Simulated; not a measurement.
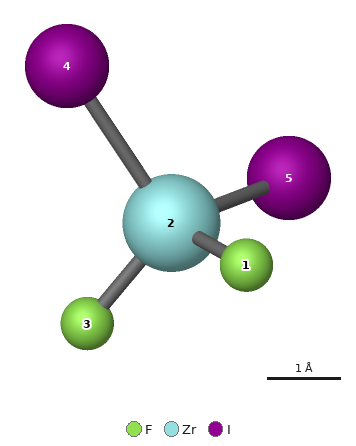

Fig. 1: The input geometry (ball-and-stick view, seen at a tilt; atoms are numbered from 1 in the order of the input). Sticks mark near contacts. Bond lengths as drawn: F–Zr 1.88 Å and I–Zr 2.70 Å.

**Run report: ZrI$_{2}$F$_{2}$, molecular dynamics**

System: ZrI$_{2}$F$_{2}$.
Method: RKS BLYP-d4/def2-SVP.

The geometry comes from this level: PBE0-D4/def2-TZVP. Figures and captions count atoms from 1; the log counts them from 0 in places.

### Input file
```yaml
crystal:
  periodic: [false, false, false]
  atoms:
    - {symbol: F, position_ang: [0.200360, -0.528056, 1.904239]}
    - {symbol: Zr, position_ang: [0.119181, -0.137906, 0.069152]}
    - {symbol: F, position_ang: [1.351553, -1.229350, -0.834378]}
    - {symbol: I, position_ang: [-2.368429, -0.633410, -0.849728]}
    - {symbol: I, position_ang: [0.747136, 2.455122, -0.330784]}
basis:
  gaussian: {orbitals: def2-SVP}
hamiltonian: {xc: {name: BLYP}, dispersion: d4}
md: {timestep: 0.5 fs, n_steps: 20, ensemble: nvt_langevin, temperature: 1000, initial_velocities: maxwell_boltzmann, friction: 0.01, seed: 819}
```

Machine: 4 threads of Intel Xeon, 15 GiB of memory available, shared host.

Launch command:
```bash
dft run in.yaml --threads 4 --pin off --events-out ev --progress --plain --max-ram 10444MiB
```

### What the program printed
```
Functional definition: BLYP
  name "BLYP"
  cite "Becke, Phys. Rev. A 38, 3098 (1988) doi:10.1103/PhysRevA.38.3098"
  cite "Lee, Yang & Parr, Phys. Rev. B 37, 785 (1988) doi:10.1103/PhysRevB.37.785"
  parameter beta = 0.0042
  parameter a = 0.04918
  parameter b = 0.132
  parameter c = 0.2533
  parameter d = 0.349
  exchange = b88_x(beta = beta)
  correlation = lyp_c(a = a, b = b, c = c, d = d)
1206 factors; their error is unknown
mean field evaluation 1: about -22911.7021 eV, gradient 5.1e1 eV
mean field evaluation 2: about -22849.0485 eV, gradient 2.0e2 eV
mean field evaluation 4: about -22913.9402 eV, gradient 2.5e1 eV
mean field evaluation 8: about -22915.8886 eV, gradient 7.0e-2 eV
mean field evaluation 16: about -22915.8684 eV, gradient 9.2e-5 eV
mean field -22915.86840785 eV, -842.1426310549 hartree, gradient 1.9e-5 eV, S^2 0.000000; 0 other end points of the search recorded, 0 dependent functions left out
the calculation of the forces begins
reference -22915.86879263 eV, -842.1426451953 hartree; 40, 40 occupied and 71, 71 virtual orbitals, 1206 factors
md step     0: t =     0.00 fs  T =   800.0 K  F+E_penalty+E_count = -22916.23822014 eV  E_kin = 0.517040 eV  (29 SCF iters)
these checks for a lower state are left out or cut short: starts, cluster_reference, orbital_swaps, neighbouring_geometries, increment
1206 factors; their error is unknown
mean field -22915.87157369 eV, -842.1427473974 hartree, gradient 1.3e-5 eV, S^2 0.000000; 0 other end points of the search recorded, 0 dependent functions left out
[... from here on the field's lines of each further geometry are left out, up to the last ...]
md step     1: t =     0.50 fs  T =   827.4 K  F+E_penalty+E_count = -22916.24127660 eV  E_kin = 0.534733 eV  (31 SCF iters)
md step     2: t =     1.00 fs  T =   839.6 K  F+E_penalty+E_count = -22916.24405299 eV  E_kin = 0.542631 eV  (31 SCF iters)
md step     3: t =     1.50 fs  T =   811.2 K  F+E_penalty+E_count = -22916.24682972 eV  E_kin = 0.524297 eV  (31 SCF iters)
md step     4: t =     2.00 fs  T =   785.7 K  F+E_penalty+E_count = -22916.24929484 eV  E_kin = 0.507817 eV  (31 SCF iters)
md step     5: t =     2.50 fs  T =   844.6 K  F+E_penalty+E_count = -22916.25133044 eV  E_kin = 0.545849 eV  (31 SCF iters)
md step     6: t =     3.00 fs  T =   952.5 K  F+E_penalty+E_count = -22916.25281601 eV  E_kin = 0.615598 eV  (32 SCF iters)
md step     7: t =     3.50 fs  T =   982.2 K  F+E_penalty+E_count = -22916.25366457 eV  E_kin = 0.634789 eV  (31 SCF iters)
md step     8: t =     4.00 fs  T =   960.0 K  F+E_penalty+E_count = -22916.25395353 eV  E_kin = 0.620440 eV  (32 SCF iters)
md step     9: t =     4.50 fs  T =   929.0 K  F+E_penalty+E_count = -22916.25365204 eV  E_kin = 0.600390 eV  (32 SCF iters)
md step    10: t =     5.00 fs  T =   976.7 K  F+E_penalty+E_count = -22916.25246081 eV  E_kin = 0.631242 eV  (31 SCF iters)
md step    11: t =     5.50 fs  T =   933.3 K  F+E_penalty+E_count = -22916.25021056 eV  E_kin = 0.603172 eV  (31 SCF iters)
md step    12: t =     6.00 fs  T =   939.3 K  F+E_penalty+E_count = -22916.24693979 eV  E_kin = 0.607044 eV  (31 SCF iters)
md step    13: t =     6.50 fs  T =   864.1 K  F+E_penalty+E_count = -22916.24268713 eV  E_kin = 0.558496 eV  (32 SCF iters)
md step    14: t =     7.00 fs  T =   843.4 K  F+E_penalty+E_count = -22916.23745435 eV  E_kin = 0.545093 eV  (32 SCF iters)
md step    15: t =     7.50 fs  T =   945.5 K  F+E_penalty+E_count = -22916.23127372 eV  E_kin = 0.611082 eV  (32 SCF iters)
md step    16: t =     8.00 fs  T =   948.8 K  F+E_penalty+E_count = -22916.22433855 eV  E_kin = 0.613241 eV  (32 SCF iters)
md step    17: t =     8.50 fs  T =   858.3 K  F+E_penalty+E_count = -22916.21730352 eV  E_kin = 0.554697 eV  (32 SCF iters)
md step    18: t =     9.00 fs  T =   908.9 K  F+E_penalty+E_count = -22916.21030586 eV  E_kin = 0.587449 eV  (29 SCF iters)
md step    19: t =     9.50 fs  T =   828.7 K  F+E_penalty+E_count = -22916.20302855 eV  E_kin = 0.535585 eV  (33 SCF iters)
the calculation of the forces begins
reference -22915.83187560 eV, -842.1412885196 hartree; 40, 40 occupied and 71, 71 virtual orbitals, 1206 factors
1206 factors; their error is unknown
mean field evaluation 192: about -22915.8315 eV, gradient 4.0e-2 eV
mean field -22915.83148695 eV, -842.1412742370 hartree, gradient 1.6e-5 eV, S^2 0.000000; 1 other end points of the search recorded, 0 dependent functions left out
the calculation of the forces begins
reference -22915.83187560 eV, -842.1412885196 hartree; 40, 40 occupied and 71, 71 virtual orbitals, 1206 factors
md step    20: t =    10.00 fs  T =   817.5 K  F+E_penalty+E_count = -22916.19572501 eV  E_kin = 0.528365 eV  (29 SCF iters)
```

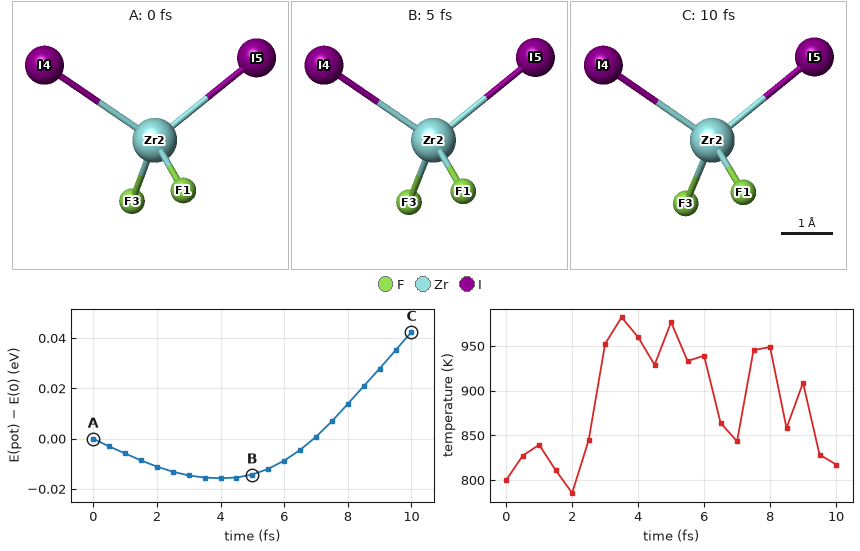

Fig. 2: Frames of the molecular dynamics (ball-and-stick, seen at a tilt) above the curves, on which the letters mark them. The trajectory kept here has 21 frames over 10 fs. The temperature starts at 800 K, ranges from 786 to 982 K and averages 897 K over the second half. The potential energy ends 0.042 eV above its first value. After an unweighted best fit of the last frame on the first, the root-mean-square displacement is 0.05 Å.

```
Total energy: -22916.19611366 eV, -842.1546740214 hartree
Atom 0 at     0.272548    -0.568461     1.927910 Å, force    -0.115663     0.136809    -0.550076 eV/Å
Atom 1 at     0.116339    -0.138534     0.054717 Å, force     1.581818    -1.016222     0.006438 eV/Å
Atom 2 at     1.361879    -1.272516    -0.967077 Å, force    -0.893942     0.869418     0.735258 eV/Å
Atom 3 at    -2.349261    -0.619156    -0.849526 Å, force    -0.600123    -0.103147    -0.167752 eV/Å
Atom 4 at     0.705358     2.489705    -0.303726 Å, force     0.027910     0.113142    -0.023868 eV/Å
Dipole moment:    -0.144871     0.094181    -0.033427 e Å
```

### Trajectory as extended XYZ (Å, eV, eV/Å), 21 frames, from step=0 to step=20
```
5
Properties=species:S:1:pos:R:3:forces:R:3 step=0 time_fs=0.0 energy=-22916.23822 temperature=800.0
F     0.2004   -0.5281    1.9042    0.0266  -0.1657   0.8264
Zr    0.1192   -0.1379    0.0692   -0.2940   0.3316  -0.2085
F     1.3516   -1.2293   -0.8344    0.5496  -0.4842  -0.4177
I    -2.3684   -0.6334   -0.8497   -0.3834  -0.0810  -0.1404
I     0.7471    2.4551   -0.3308    0.1012   0.3993  -0.0598
5
Properties=species:S:1:pos:R:3:forces:R:3 step=1 time_fs=0.5 energy=-22916.24128 temperature=827.4
F     0.2035   -0.5304    1.9030    0.0243  -0.1641   0.8179
Zr    0.1191   -0.1384    0.0682   -0.1885   0.2613  -0.2608
F     1.3533   -1.2314   -0.8400    0.4633  -0.4060  -0.3558
I    -2.3672   -0.6332   -0.8498   -0.3978  -0.0832  -0.1432
I     0.7449    2.4561   -0.3290    0.0988   0.3921  -0.0581
5
Properties=species:S:1:pos:R:3:forces:R:3 step=2 time_fs=1.0 energy=-22916.24405 temperature=839.6
F     0.2066   -0.5329    1.9020    0.0214  -0.1599   0.7971
Zr    0.1189   -0.1388    0.0673   -0.0877   0.1962  -0.2975
F     1.3544   -1.2336   -0.8458    0.3825  -0.3325  -0.2974
I    -2.3660   -0.6330   -0.8499   -0.4121  -0.0853  -0.1460
I     0.7425    2.4573   -0.3274    0.0958   0.3815  -0.0562
5
Properties=species:S:1:pos:R:3:forces:R:3 step=3 time_fs=1.5 energy=-22916.24683 temperature=811.2
F     0.2097   -0.5354    1.9018    0.0175  -0.1513   0.7557
Zr    0.1186   -0.1392    0.0664    0.0143   0.1290  -0.3133
F     1.3554   -1.2357   -0.8518    0.3025  -0.2597  -0.2393
I    -2.3650   -0.6327   -0.8499   -0.4267  -0.0875  -0.1490
I     0.7401    2.4586   -0.3260    0.0924   0.3695  -0.0542
5
Properties=species:S:1:pos:R:3:forces:R:3 step=4 time_fs=2.0 energy=-22916.24930 temperature=785.7
F     0.2130   -0.5375    1.9022    0.0129  -0.1404   0.7021
Zr    0.1183   -0.1395    0.0655    0.1138   0.0626  -0.3151
F     1.3564   -1.2373   -0.8578    0.2255  -0.1898  -0.1828
I    -2.3638   -0.6322   -0.8500   -0.4410  -0.0896  -0.1519
I     0.7378    2.4600   -0.3246    0.0888   0.3572  -0.0523
5
Properties=species:S:1:pos:R:3:forces:R:3 step=5 time_fs=2.5 energy=-22916.25133 temperature=844.6
F     0.2166   -0.5395    1.9027    0.0080  -0.1286   0.6446
Zr    0.1181   -0.1397    0.0648    0.2094  -0.0038  -0.3135
F     1.3572   -1.2389   -0.8642    0.1503  -0.1212  -0.1269
I    -2.3629   -0.6316   -0.8500   -0.4530  -0.0912  -0.1537
I     0.7357    2.4615   -0.3231    0.0853   0.3448  -0.0505
5
Properties=species:S:1:pos:R:3:forces:R:3 step=6 time_fs=3.0 energy=-22916.25282 temperature=952.5
F     0.2208   -0.5419    1.9034    0.0029  -0.1165   0.5860
Zr    0.1180   -0.1398    0.0641    0.3008  -0.0704  -0.3110
F     1.3573   -1.2405   -0.8711    0.0776  -0.0541  -0.0716
I    -2.3620   -0.6308   -0.8500   -0.4635  -0.0923  -0.1545
I     0.7335    2.4630   -0.3215    0.0822   0.3333  -0.0488
5
Properties=species:S:1:pos:R:3:forces:R:3 step=7 time_fs=3.5 energy=-22916.25367 temperature=982.2
F     0.2250   -0.5443    1.9042   -0.0023  -0.1044   0.5268
Zr    0.1179   -0.1400    0.0636    0.3931  -0.1345  -0.3081
F     1.3570   -1.2423   -0.8783    0.0063   0.0122  -0.0160
I    -2.3610   -0.6299   -0.8498   -0.4759  -0.0937  -0.1559
I     0.7312    2.4645   -0.3200    0.0789   0.3204  -0.0468
5
Properties=species:S:1:pos:R:3:forces:R:3 step=8 time_fs=4.0 energy=-22916.25395 temperature=960.0
F     0.2290   -0.5466    1.9054   -0.0085  -0.0898   0.4573
Zr    0.1176   -0.1402    0.0631    0.4915  -0.2015  -0.2963
F     1.3569   -1.2441   -0.8855   -0.0676   0.0806   0.0419
I    -2.3600   -0.6288   -0.8495   -0.4905  -0.0955  -0.1582
I     0.7290    2.4661   -0.3185    0.0752   0.3062  -0.0448
5
Properties=species:S:1:pos:R:3:forces:R:3 step=9 time_fs=4.5 energy=-22916.25365 temperature=929.0
F     0.2330   -0.5490    1.9070   -0.0160  -0.0718   0.3746
Zr    0.1172   -0.1402    0.0625    0.5917  -0.2770  -0.2741
F     1.3567   -1.2462   -0.8928   -0.1442   0.1520   0.1024
I    -2.3591   -0.6278   -0.8493   -0.5033  -0.0968  -0.1598
I     0.7269    2.4676   -0.3172    0.0718   0.2936  -0.0431
5
Properties=species:S:1:pos:R:3:forces:R:3 step=10 time_fs=5.0 energy=-22916.25246 temperature=976.7
F     0.2373   -0.5515    1.9087   -0.0245  -0.0518   0.2862
Zr    0.1169   -0.1399    0.0619    0.6944  -0.3596  -0.2493
F     1.3567   -1.2488   -0.9000   -0.2240   0.2272   0.1657
I    -2.3583   -0.6267   -0.8492   -0.5147  -0.0976  -0.1610
I     0.7248    2.4692   -0.3161    0.0688   0.2818  -0.0416
5
Properties=species:S:1:pos:R:3:forces:R:3 step=11 time_fs=5.5 energy=-22916.25021 temperature=933.3
F     0.2414   -0.5538    1.9104   -0.0333  -0.0316   0.1991
Zr    0.1168   -0.1396    0.0612    0.7987  -0.4461  -0.2292
F     1.3570   -1.2515   -0.9070   -0.3066   0.3056   0.2320
I    -2.3574   -0.6257   -0.8490   -0.5246  -0.0981  -0.1617
I     0.7227    2.4709   -0.3148    0.0658   0.2702  -0.0402
5
Properties=species:S:1:pos:R:3:forces:R:3 step=12 time_fs=6.0 energy=-22916.24694 temperature=939.3
F     0.2452   -0.5558    1.9123   -0.0420  -0.0120   0.1141
Zr    0.1167   -0.1392    0.0607    0.9017  -0.5321  -0.2130
F     1.3577   -1.2543   -0.9138   -0.3896   0.3845   0.2994
I    -2.3564   -0.6248   -0.8490   -0.5328  -0.0983  -0.1618
I     0.7206    2.4728   -0.3135    0.0626   0.2578  -0.0387
5
Properties=species:S:1:pos:R:3:forces:R:3 step=13 time_fs=6.5 energy=-22916.24269 temperature=864.1
F     0.2487   -0.5574    1.9142   -0.0508   0.0067   0.0311
Zr    0.1165   -0.1390    0.0602    1.0040  -0.6111  -0.1973
F     1.3585   -1.2570   -0.9207   -0.4699   0.4603   0.3656
I    -2.3554   -0.6241   -0.8491   -0.5420  -0.0988  -0.1625
I     0.7186    2.4746   -0.3122    0.0588   0.2429  -0.0370
5
Properties=species:S:1:pos:R:3:forces:R:3 step=14 time_fs=7.0 energy=-22916.23745 temperature=843.4
F     0.2521   -0.5587    1.9160   -0.0599   0.0248  -0.0501
Zr    0.1162   -0.1388    0.0595    1.1054  -0.6851  -0.1806
F     1.3595   -1.2596   -0.9274   -0.5474   0.5332   0.4297
I    -2.3546   -0.6234   -0.8492   -0.5525  -0.0997  -0.1638
I     0.7166    2.4765   -0.3109    0.0545   0.2268  -0.0353
5
Properties=species:S:1:pos:R:3:forces:R:3 step=15 time_fs=7.5 energy=-22916.23127 temperature=945.5
F     0.2557   -0.5600    1.9178   -0.0695   0.0434  -0.1333
Zr    0.1160   -0.1387    0.0586    1.2045  -0.7574  -0.1606
F     1.3606   -1.2624   -0.9341   -0.6229   0.6046   0.4924
I    -2.3537   -0.6227   -0.8493   -0.5622  -0.1005  -0.1648
I     0.7147    2.4785   -0.3097    0.0501   0.2099  -0.0337
5
Properties=species:S:1:pos:R:3:forces:R:3 step=16 time_fs=8.0 energy=-22916.22434 temperature=948.8
F     0.2596   -0.5611    1.9197   -0.0792   0.0612  -0.2155
Zr    0.1159   -0.1387    0.0579    1.3000  -0.8223  -0.1399
F     1.3616   -1.2649   -0.9412   -0.6938   0.6717   0.5530
I    -2.3527   -0.6219   -0.8494   -0.5723  -0.1015  -0.1658
I     0.7127    2.4806   -0.3084    0.0453   0.1908  -0.0318
5
Properties=species:S:1:pos:R:3:forces:R:3 step=17 time_fs=8.5 energy=-22916.21730 temperature=858.3
F     0.2633   -0.5625    1.9218   -0.0888   0.0788  -0.2974
Zr    0.1158   -0.1388    0.0572    1.3855  -0.8759  -0.1121
F     1.3622   -1.2666   -0.9481   -0.7546   0.7290   0.6062
I    -2.3518   -0.6212   -0.8494   -0.5825  -0.1027  -0.1671
I     0.7109    2.4827   -0.3071    0.0403   0.1708  -0.0297
5
Properties=species:S:1:pos:R:3:forces:R:3 step=18 time_fs=9.0 energy=-22916.21031 temperature=908.9
F     0.2667   -0.5645    1.9238   -0.0980   0.0980  -0.3823
Zr    0.1158   -0.1388    0.0564    1.4583  -0.9255  -0.0757
F     1.3623   -1.2684   -0.9548   -0.8063   0.7795   0.6531
I    -2.3510   -0.6205   -0.8493   -0.5897  -0.1032  -0.1676
I     0.7090    2.4850   -0.3060    0.0358   0.1511  -0.0275
5
Properties=species:S:1:pos:R:3:forces:R:3 step=19 time_fs=9.5 energy=-22916.20303 temperature=828.7
F     0.2697   -0.5668    1.9260   -0.1071   0.1185  -0.4699
Zr    0.1160   -0.1387    0.0556    1.5228  -0.9744  -0.0333
F     1.3620   -1.2705   -0.9612   -0.8527   0.8267   0.6963
I    -2.3502   -0.6199   -0.8494   -0.5948  -0.1030  -0.1676
I     0.7071    2.4873   -0.3048    0.0318   0.1323  -0.0256
5
Properties=species:S:1:pos:R:3:forces:R:3 step=20 time_fs=10.0 energy=-22916.19573 temperature=817.5
F     0.2725   -0.5685    1.9279   -0.1157   0.1368  -0.5501
Zr    0.1163   -0.1385    0.0547    1.5818  -1.0162   0.0064
F     1.3619   -1.2725   -0.9671   -0.8939   0.8694   0.7353
I    -2.3493   -0.6192   -0.8495   -0.6001  -0.1031  -0.1678
I     0.7054    2.4897   -0.3037    0.0279   0.1131  -0.0239
```

### Summary

| quantity | value |
| --- | --- |
| outcome | finished |
| mean temperature over the second half | 897 K |
| trajectory | 20 steps, 10 fs |
| ensemble | nvt_langevin |
| temperature in the input | 1000 K |
| time step | 0.5 fs |
| potential energy (last step) | −22916.1961 eV |
| mean-field energy (last step) | −22915.8319 eV |
| dispersion energy (last step) | −0.3642 eV |
| SCF solution under orbital rotations (last step) | stable |
| largest force (length of the vector) (last step) | 1.880 eV/Å |
| dipole moment (last step) | 0.85 D |
| wall time | 16 s (CPU time 58 s) |
| peak memory | 0.2 GiB |

So short a trajectory is not equilibrated. The logged temperature at the start can lie below the typed one, since it is counted over all degrees of freedom.
